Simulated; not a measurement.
# Charge state +1 of Nb_Li in LiNbF6 (R-3), part 2 of 2

Aim: the structure, spin and electronic states of Nb_Li in LiNbF6 (R-3) with charge +1. The model is a cell of 64 host atoms with 1 Li taken out and 1 Nb put in.

Plane-wave PAW DFT, PBEsol and r2SCAN; relaxation and single points of a defect supercell at fixed charge in a uniform background.

So far: The starting structure; Geometry, PBEsol.

**3. Single point**

Level of this step: plane-wave PAW DFT, PBEsol; single point of a charged defect supercell on the structure relaxed with PBEsol.

The relaxed structure is kept and the sampling changed to a 2×2×2 shifted mesh. This run also reports how far each state near the gap is spread, and the spin density at the nuclei.

The sampling is now a 2×2×2 shifted mesh.

qp1_M1.point/input.yaml reads:

```yaml
crystal:
  checkpoint: "../qp1_M1.relax.run"
  host: checkpoint
total_charge: 1
basis:
  ecutwfc: 420
  xc_grid: 2
hamiltonian:
  xc: pbesol
kpoints:
  mp_grid: { grid: [2, 2, 2], shift: [0.5, 0.5, 0.5] }
magnetization:
  spin_polarized: true
  initial_magnetization: 1
  spin_locking: { lock_magnetization: hard }
scf:
  occupations: { method: fermi_dirac, width: 0.01 }
  max_iter: 100
output:
  forces: true
  eigenvalues: true
  charged_corrections:
    epsilon: 2.11
    static_epsilon: 6.37
    defect_position: [0.25, 0.25, 0.75]
  eigenstates: { localisation: true }
  populations: true
  efg: {}
  band_densities: [{ bands: [v1, v1] }, { bands: [c1, c1] }]
  write_density: true
  write_potential: true
  volumetric_format: npy
  elf: true
checkpoint:
  read: "../qp1_M1.relax.run"
  write: "../qp1_M1.point.run"
  compress: false
  write_wavefunctions: false
  write_every: 100000
```

Launch:

```console
$ dft run input.yaml --threads 4 --pin off --max-ram 7536MiB --backend cpu --events-out ev --progress --plain --runs-dir out
```

Numbers of over 12 decimals in the logs are rounded to 6 here.

What it wrote:

```text
[...]
crystal.checkpoint: the structure is that of <dir>, a `relax` run, at its step 5: its result, under pbesol at a charge of 1 e; 64 atoms read, 0 with a starting moment; crystal.structure_sha256 for this input is
Nb: output.efg is read without spin–orbit coupling, which moves field gradients at and beside such atoms by some per cent and up to a factor of two; PAW files take it under magnetization.noncollinear and magnetization.spin_orbit
[...]
Crystal: 64 atoms, lattice volume = 972.017 Å³
Basis set: ecut = 420 eV, 18907 PW (Γ), exchange–correlation on 150×150×150 points (8 copies of the dense FFT grid, shifted against one another)
Bands: 301, of which v1, the nominal top of the filled ones, is band 237 counted from 1 (236 counted from 0)
Symmetry: 1 space group operations
[...]
k-points: 4 of 8 (time reversal used)
[...]
Stability of the state it starts from, as read at its close in the collinear treatment: not read negative (Ritz values of 1 − χ₀K, real part plus size of imaginary part, from 0.056 to 0.068, by its mixing steps under no symmetry); [...]
Starting moments: Σ|m| = 1 μB on 64 of 64 sites; this step starts from the density that it was given
[...]
iter 1 solved again at ethr=3.28e-6 eV; its pass at ethr=3.10e-3 eV (dr2=1.55e-2 eV) is discarded
[...]
SCF iter  16: F=-80368.928229 eV  HF=-80368.928229 eV  |F-HF|=2.76e-10  |Δ(HF+E_count)|=   3.25e-9  Δρ=3.07e-7 (↑2.60e-7 ↓3.07e-7)  dr2=2.51e-9  dr2_m=3.14e-10  M=1.000 μB ∫|m|=2.273 μB  ethr=4.10e-12  ⟨swp⟩=7.5  Hψ=12116  notcnv=0
SCF 1 converged in 16 iterations: F = -80368.928229 eV  dr2 = 2.51e-9
[...]
SCF converged after 16 iterations
[...]
Magnetization: 1.0000 μB (237.0000 up, 236.0000 down)
Absolute magnetization: 2.3540 μB (∫|ρ↑−ρ↓|, with the PAW one-centre terms)
[...]
Per-site moments (μB) at R_I (Å): [(8.759656965862036e-7, 0.835582), (-0.026034, 0.772635), (0.0067574, 0.782531), [... 61 left out ...]
Free energy (F): -80368.928229 eV
[...]
Internal energy: -80368.928229 eV  (E = F + TS)
E sigma→0 (E₀):  -80368.928229 eV
Entropy (-TS):   -0.000000 eV (-0.000 meV/atom)
Fermi energy:    4.361821 (↑ 4.253823, ↓ 4.425164) eV
[...]
--- Forces (eV/Å), atoms counted from 1 ---
  atom   1  Li     0.00020776     0.00081878     0.00064164
  atom   2  Nb    -0.00281696     0.03829770     0.01592853
  [... 6 atoms left out ...]
  atom   9  Nb     0.00268335    -0.00017124     0.00428808
  [... 1 atom left out ...]
  atom  11  F     -0.02954903    -0.01409427     0.02318136
  atom  12  F     -0.00175335     0.03852980     0.02607120
  atom  13  F      0.03569111    -0.02266595     0.03083583
  atom  14  F      0.03148361     0.01403609    -0.02334635
  atom  15  F     -0.00188146    -0.03954239    -0.02667102
  atom  16  F     -0.03585157     0.02452979    -0.03096805
  [... 17 atoms left out ...]
  atom  34  Nb    -0.04965464     0.02778370    -0.02856100
  [... 7 atoms left out ...]
  atom  42  Nb    -0.02039435    -0.00971411     0.00468511
  [... 15 atoms left out ...]
  atom  58  Nb     0.00265642    -0.03833733    -0.01281398
  [... 6 atoms left out ...]
  max |Σ_I F_I| component: 4.52e-6 eV/Å
--- PAW observables at the nuclei: V_zz in 10²¹ V/m², potentials from the cell's mean, atoms counted from 1 ---
  [... 16 lines on atoms farther from the defect left out ...]
  atom   9  Nb V_zz =    -2.321404   η = 0.0339   by run symmetry: allowed
            electrostatic potential = -6127.239570 V   contact ρ = 540016.448103 e/Å³   contact ρ_s (e/Å³): all electrons -1.899779, valence -1.486724
  [... 2 lines on atoms farther from the defect left out ...]
  atom  11  F  V_zz =    +9.103735   η = 0.0041   by run symmetry: allowed
[...]
atom  12  F  V_zz =    +8.995977   η = 0.0990   by run symmetry: allowed
[...]
atom  13  F  V_zz =    +9.008169   η = 0.1045   by run symmetry: allowed
[...]
atom  14  F  V_zz =    +9.107641   η = 0.0015   by run symmetry: allowed
[...]
atom  15  F  V_zz =    +8.999601   η = 0.1075   by run symmetry: allowed
[...]
atom  16  F  V_zz =    +9.003274   η = 0.0968   by run symmetry: allowed
[...]
atom  34  Nb V_zz =    +7.658539   η = 0.1659   by run symmetry: allowed
[...]
atom  42  Nb V_zz =    +7.203618   η = 0.0102   by run symmetry: allowed
[...]
atom  58  Nb V_zz =    +7.652518   η = 0.1594   by run symmetry: allowed
[...]
--- Charged-cell corrections in eV (Makov–Payne, q = +1.000 e, ε = 2.110 of the electrons, 6.370 with the ions) ---
[...]
E_corr1          = +0.994919  (monopole, q²α_M/2εL)
  F Makov-Payne    = n/a  (the rows are of the electrons' constant alone; dft place-levels tells what screens the charge)
[...]
--- Band table (eV; the first three rows and the last of 8) ---
[...]
[... further k-points left out ...]
--- Löwdin populations: 64 sites ---
  site symbol       q [e]    m [muB]
     0     Li      2.2394     0.0004
     1     Nb     11.1059    -0.0479
  [... 6 atoms left out ...]
     8     Nb     11.5767     0.7840
  [... 1 atom left out ...]
    10      F      7.3722     0.0032
    11      F      7.3711     0.0019
    12      F      7.3712     0.0021
    13      F      7.3722     0.0033
    14      F      7.3711     0.0023
    15      F      7.3711     0.0018
  [... 17 atoms left out ...]
    33     Nb     11.1056    -0.0468
  [... 7 atoms left out ...]
    41     Nb     11.1034     0.1674
  [... 15 atoms left out ...]
    57     Nb     11.1059    -0.0451
  [... 6 atoms left out ...]
  spilling = 0.004226 (of n_electrons = 473.000000)
--- Band densities, each state counted as filled ---
  window                                       electrons  max residual (eV)  cut levels
  bands: [v1, v1]                    1.000000 + 1.000000             3.6e-4           0
  bands: [c1, c1]                    1.000000 + 1.000000             3.5e-4           0
```

The job ended after 5.7 min (4 threads of Arm Neoverse V1, shared host; peak memory 5.5 GiB; 22 min of CPU time).

In the SCF lines HF is the Harris–Foulkes energy and dr2 the Hartree energy of the density residual, in eV; the loop may stop once dr2 is under the threshold and the program's other checks hold. Hψ counts applications of the Hamiltonian.

Under PBEsol at a 2×2×2 shifted mesh the largest force component on this structure is 0.05 eV/Å.

From eigenstates.tsv, first k-point; energies on the run's zero. The participation number counts the atoms that a state is spread over, of 64; bands count from 0.

| spin | band | energy (eV) | occupation | participation | largest share on | share |
| --- | --- | --- | --- | --- | --- | --- |
| down | 230 | -0.637 | 1.00 | 12.3 | F46 | 0.12 |
| down | 231 | -0.633 | 1.00 | 14.2 | F19 | 0.10 |
| down | 232 | -0.501 | 1.00 | 14.6 | F63 | 0.09 |
| down | 233 | -0.496 | 1.00 | 19.4 | F43 | 0.09 |
| down | 234 | -0.494 | 1.00 | 20.3 | F43 | 0.08 |
| down | 235 | 4.244 | 1.00 | 7.0 | Nb9 | 0.32 |
| down | 236 | 4.558 | 0.00 | 13.3 | Nb9 | 0.16 |
| down | 237 | 4.563 | 0.00 | 13.2 | Nb9 | 0.16 |
| down | 238 | 4.723 | 0.00 | 9.1 | Nb2 | 0.17 |
| down | 239 | 4.779 | 0.00 | 9.6 | Nb26 | 0.16 |
| down | 240 | 4.830 | 0.00 | 11.2 | Nb26 | 0.15 |
| up | 231 | -0.633 | 1.00 | 14.0 | F19 | 0.10 |
| up | 232 | -0.501 | 1.00 | 14.5 | F63 | 0.09 |
| up | 233 | -0.496 | 1.00 | 19.4 | F43 | 0.09 |
| up | 234 | -0.494 | 1.00 | 20.2 | F43 | 0.08 |
| up | 235 | 4.035 | 1.00 | 4.5 | Nb9 | 0.45 |
| up | 236 | 4.038 | 1.00 | 4.5 | Nb9 | 0.45 |
| up | 237 | 4.427 | 0.00 | 7.3 | Nb9 | 0.31 |
| up | 238 | 4.709 | 0.00 | 6.8 | Nb18 | 0.26 |
| up | 239 | 4.712 | 0.00 | 5.9 | Nb42 | 0.28 |
| up | 240 | 4.783 | 0.00 | 13.3 | Nb26 | 0.13 |
| up | 241 | 4.817 | 0.00 | 13.2 | Nb58 | 0.13 |

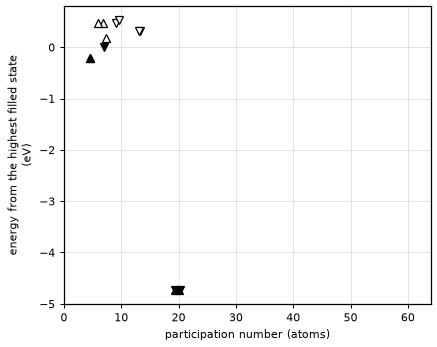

States next to the filling edge at the first k-point: energy against spread. Filled marks are occupied, open marks empty; triangles up and down are the spins.

Under PBEsol at the first k-point of a 2×2×2 shifted mesh, the highest filled state is spin down, spread over 7 of 64 atoms, and the lowest empty one, 0.18 eV above it, is spin up, spread over 7 of 64 atoms.

Valence electrons by atom (Löwdin), nearest atoms first, with the excess over far atoms of the same element, which can also hold differences between inequivalent host sites (the log counts sites from 0):

```csv
atom,distance from the centre (Å),electrons,excess
Nb9,0.00,11.577,0.521
F13,2.01,7.371,-0.028
F12,2.02,7.371,-0.028
F15,2.02,7.371,-0.028
F16,2.02,7.371,-0.028
F14,2.03,7.372,-0.027
F11,2.03,7.372,-0.027
Nb34,4.04,11.106,0.050
```

The largest moments in the atoms' spheres: Nb9 0.41, Nb18 0.08, Nb42 0.08, Nb2 -0.03, Nb34 -0.03, Nb58 -0.02 μB.

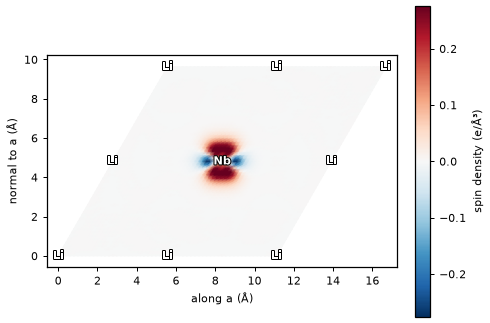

Spin density in the ac plane at fractional y = 0.250, through the centre, with atoms of Li and Nb within 0.45 Å of it.

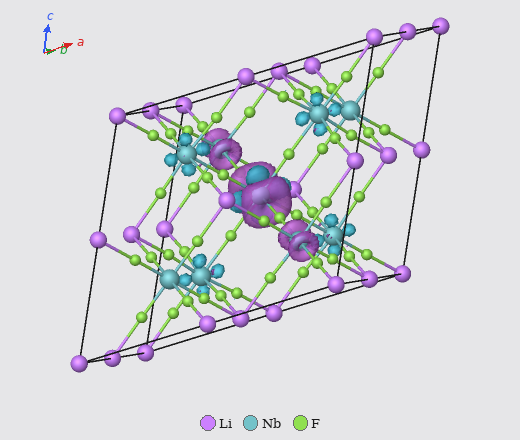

Surfaces of spin density = ±0.04 e/Å³, which hold about 50 % of the integral of its size. The two colours are the two signs. Bonds to atoms that aren't drawn are left out.

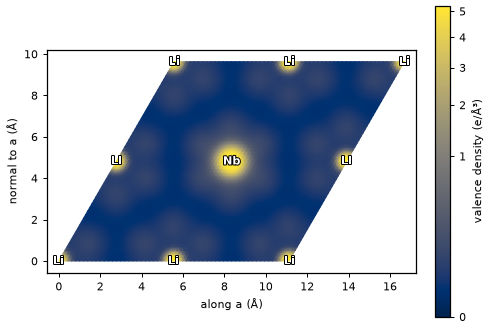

Valence density in the ac plane at fractional y = 0.250, through the centre, with atoms of Li and Nb within 0.45 Å of it. It is the smooth field of the valence electrons, not physical close to the nuclei. The colour scale is stretched toward low values.

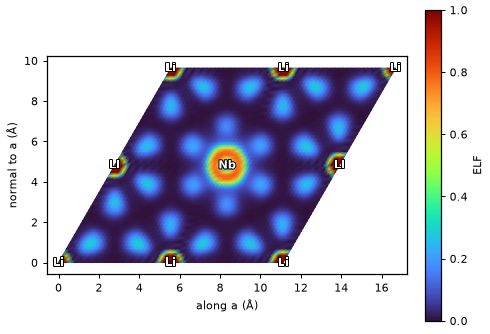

ELF in the ac plane at fractional y = 0.250, through the centre, with atoms of Li and Nb within 0.45 Å of it. It is the smooth field of the valence electrons, not physical close to the nuclei.

**4. Single point on the relaxed structure, r2SCAN**

r2SCAN on the same structure is run to see how far the result rests on the functional, though not on the errors that semilocal functionals share; the sampling changes too, to one point at (¼, ¼, ¼), so differences hold both changes.

The sampling is now one point at (¼, ¼, ¼).

qp1_M1.r2scan/input.yaml reads:

```yaml
crystal:
  checkpoint: "../qp1_M1.relax.run"
  host: checkpoint
total_charge: 1
basis:
  ecutwfc: 500
  xc_grid: 2
hamiltonian:
  xc: r2scan
kpoints:
  mp_grid: { grid: [1, 1, 1], shift: [0.25, 0.25, 0.25] }
magnetization:
  spin_polarized: true
  initial_magnetization: 1
  spin_locking: { lock_magnetization: hard }
scf:
  occupations: { method: fermi_dirac, width: 0.01 }
  max_iter: 100
output:
  forces: true
  eigenvalues: true
  charged_corrections:
    epsilon: 2.11
    static_epsilon: 6.37
    defect_position: [0.25, 0.25, 0.75]
checkpoint:
  write: "../qp1_M1.r2scan.run"
  compress: false
  write_wavefunctions: false
  write_every: 100000
```

What it wrote:

```text
[...]
Warning: This run holds its total moment fixed (magnetization.spin_locking.lock_magnetization: hard) and mixes its density by anderson or broyden (scf.mixing.algorithm, typed or taken by auto). [...]
[...]
Crystal: 64 atoms, lattice volume = 972.017 Å³
Basis set: ecut = 500 eV, 24693 PW (Γ), exchange–correlation on 180×180×180 points (8 copies of the dense FFT grid, shifted against one another)
Bands: 301, of which v1, the nominal top of the filled ones, is band 237 counted from 1 (236 counted from 0)
Symmetry: 1 space group operations
[...]
k-points: 1
[...]
Starting moments: Σ|m| = 1 μB on 1 of 64 sites
[...]
--- Forces (eV/Å), atoms counted from 1 ---
  atom   1  Li     0.00105128     0.00095614     0.00049253
  atom   2  Nb     0.00273159    -0.03489188    -0.02458835
  [... 6 atoms left out ...]
  atom   9  Nb     0.00235180    -0.00081070     0.00417032
  [... 1 atom left out ...]
  atom  11  F     -0.41866761    -0.23305698     0.33625587
  atom  12  F      0.00429135     0.12650444     0.09127734
  atom  13  F      0.10867706    -0.07012429     0.09587779
  atom  14  F      0.42004285     0.23447103    -0.33648308
  atom  15  F     -0.00695313    -0.12663604    -0.09083351
  atom  16  F     -0.11061787     0.07255803    -0.09765812
  [... 17 atoms left out ...]
  atom  34  Nb     0.01217025    -0.01025612     0.01210275
  [... 7 atoms left out ...]
  atom  42  Nb    -0.03893133    -0.02072937     0.02639963
  [... 15 atoms left out ...]
  atom  58  Nb    -0.00318542     0.03440316     0.02764476
  [... 6 atoms left out ...]
  max |Σ_I F_I| component: 5.02e-3 eV/Å
[...]
E_corr1          = +0.994919  (monopole, q²α_M/2εL)
[...]
--- Band table (eV) ---
[...]
[key lines of the parts left out:]
SCF converged after 24 iterations
Magnetization: 1.0000 μB (237.0000 up, 236.0000 down)
Free energy (F): -81454.077292 eV
Fermi energy:    4.422917 (↑ 4.171597, ↓ 4.448098) eV
```

Run time: 3.2 min. Hardware: 4 threads; peak memory 4.3 GiB; 13 min of CPU time.

Under r2SCAN at one point at (¼, ¼, ¼) the largest force component on this structure is 0.42 eV/Å, so it isn't at rest in these settings. Filled and empty levels lie 0.31 eV apart, against 0.18 eV under PBEsol at the same k-points.

The largest moments in the atoms' spheres: Nb9 0.61, Nb18 0.07, Nb42 0.07, Nb2 -0.06, Nb34 -0.06, Nb58 -0.06 μB.

**5. Outcome**

| Item | Value |
| --- | --- |
| charge | +1 |
| total moment | 1.00 μB, locked in the input |
| energy gained in the first finished relaxation of this state as set up | 2.41 eV, from the randomly displaced start |
| largest displacement from the ideal sites (PBEsol) | 0.11 Å |
| neighbours of Nb9 (PBEsol) | F 2.02, F 2.02, F 2.02, F 2.02, F 2.03, F 2.03 Å |
| move of Nb9 off its site | 0.00 Å |
| highest filled state at the first k-point | spin down, spread over 7 of 64 atoms |
| lowest empty state at the first k-point | 0.18 eV above it, spin up, spread over 7 of 64 atoms |

What this shows: At charge +1 the cell relaxes by 2.41 eV from its start (a figure that depends in part on that start) in its first finished relaxation; after the last one (PBEsol) atoms stand up to 0.11 Å from the ideal sites; at the first k-point the highest filled state is spread over 7 of 64 atoms and the lowest empty one lies 0.18 eV above it. The energy fell by 2.411 eV from the randomly displaced start; against the sites as typed, Nb42 ends farthest off, by 0.11 Å, once the mean shift is taken out. Limits: PBEsol makes the gap too small and tends to spread out bound carriers.

[Logs are printed without paths, hosts, clocks, repeated set-up lines and the standing remarks that a program may print on its own settings, such as how far it seeks lower states.]

[Hosts, paths, dates, database ids (printed as entryN), source tags and the programs' standing remarks are cut or masked in the printed files.]

[A defect's name tells the site on which it was built; relaxed atoms can leave that site.]

[For some hosts the program warned that the k-mesh of the response run may be too coarse for force constants and the static dielectric constant; such warnings are not shown here.]
